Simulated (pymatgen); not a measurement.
# Powder pattern of DyB₂C₂

DyB₂C₂, tetragonal, space group P4/mbm (No. 127), with a = 5.342 Å and c = 3.542 Å. This is a computed pattern, not a measured one: kinematic neutron intensities for neutrons of 1.494 Å from 0° to 80°, with the atoms at rest, nuclear scattering alone. Lines under 0.5 % of the strongest are left out.

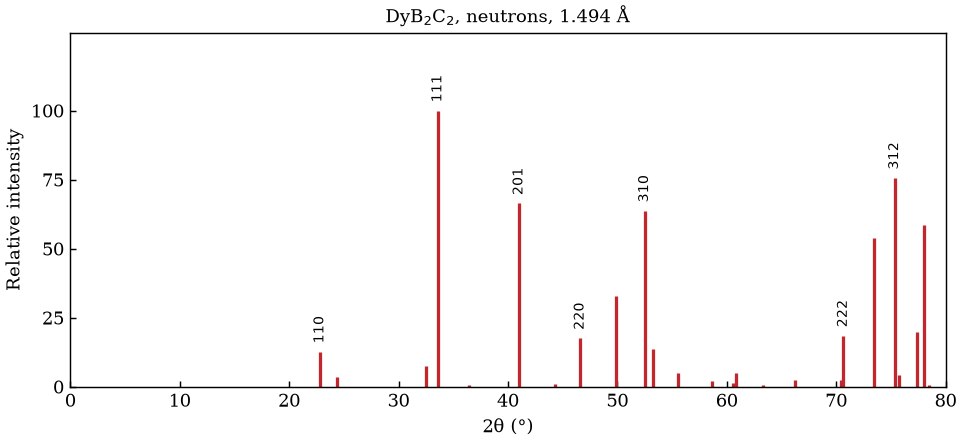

The strongest line is (111) at 2θ = 33.61°, which by Bragg's law belongs to a spacing of 2.584 Å. The next strongest, (312) at 75.34°, reaches 76 % of it. The first line, (110) at 22.81°, comes from the widest-spaced planes that reflect noticeably, 3.777 Å apart.

The nine strongest lines:

```
2θ (°)  d (Å)  hkl  planes  relative intensity
 33.61  2.584  111       8                 100
 41.01  2.133  201       8                  66
 49.90  1.771  002       2                  33
 52.49  1.689  310       8                  64
 70.65  1.292  222       8                  19
 73.42  1.250  401       8                  54
 75.34  1.222  312      16                  76
 77.42  1.194  420       8                  20
 78.05  1.186  331       8                  58
```

Run time: 1.2 s on 1 thread of AMD EPYC 9R45 (Zen 5), shared host (pymatgen, neutron powder pattern, DyB2C2).
